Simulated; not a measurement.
# Vibrational spectrum of crystalline LiCl

LiCl in the cubic space group Fm3̄m, a = 4.964 Å. The phonons were computed with LDA in Quantum ESPRESSO and phonopy by finite displacements in a 3 × 3 × 3 supercell, at the computed lattice constants. Acoustic and optical branches have colours of their own. The density of states beside it is slightly smoothed.

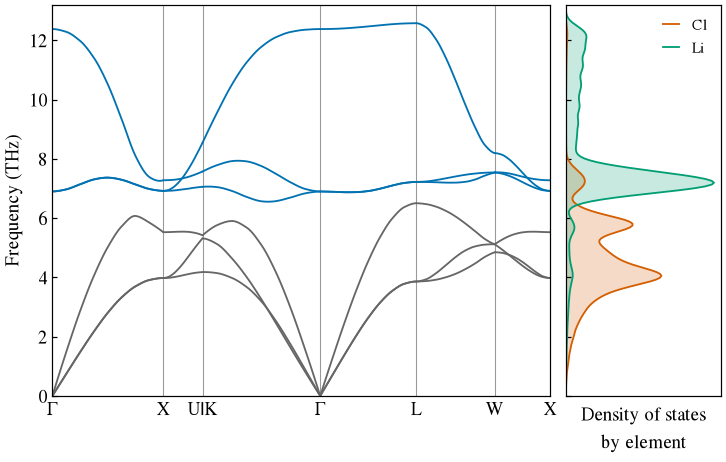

## Questions

1. What is the highest frequency on the path, in THz and in cm⁻¹?
2. What do the slopes of the acoustic branches at Γ tell?
3. How many atoms does the primitive cell hold, judging by the number of branches?
4. Which of the acoustic branches coincide along a line from Γ?

## Answers

1. 12.58 THz, which is 420 cm⁻¹.
2. The slopes of the acoustic branches next to Γ give speeds of sound towards X of 3.0 km/s for the two transverse waves and 5.9 km/s for the longitudinal one.
3. Two: there are 6 branches, three for each atom.
4. Along Γ–X, for example, the two lowest branches coincide: they are the transverse acoustic pair, which reaches 3.98 THz at X.

In the lowest 30 % of the frequency range Cl has 90 % of the density of states, in the highest quarter Li has 96 %. Close to Γ the long-range electric field of the longitudinal optical vibrations matters: towards X the highest mode starts at 12.38 THz, while without that field no zone-centre mode would lie above 6.90 THz.

Wall times in the study that this comes from, which may hold more runs than are used here (LDA, LiCl, cutoff 45 Ry), on shared hosts:

| program | run | atoms | k-mesh | supercell | hardware | runs | wall time |
| --- | --- | --- | --- | --- | --- | --- | --- |
| Quantum ESPRESSO's pw.x | SCF | 2 | 6×6×6 | – | 8 MPI ranks of Intel Xeon at 2.70GHz | 1 | 2.7 s |
| Quantum ESPRESSO's pw.x | cell relaxation | 2 | 8×8×8 | – | 8 MPI ranks of Intel Xeon at 2.70GHz | 1 | 8.6 s |
| Quantum ESPRESSO's pw.x | SCF | 2 | 8×8×8 | – | 8 MPI ranks of Intel Xeon at 2.70GHz | 1 | 2.9 s |
| Quantum ESPRESSO's ph.x | phonons by linear response | 2 | 8×8×8 | – | 8 MPI ranks of Intel Xeon at 2.70GHz | 1 | 23 s |
| Quantum ESPRESSO's pw.x | SCF | 54 in the unit cell | 2×2×2 | 3×3×3 | 4 MPI ranks of Intel Xeon at 2.70GHz | 2 | 14 to 15 min each |

Each time is that of one step. Some steps read the files of earlier runs, which need not all be listed here.

[This study's Quantum ESPRESSO runs used version 7.5.]
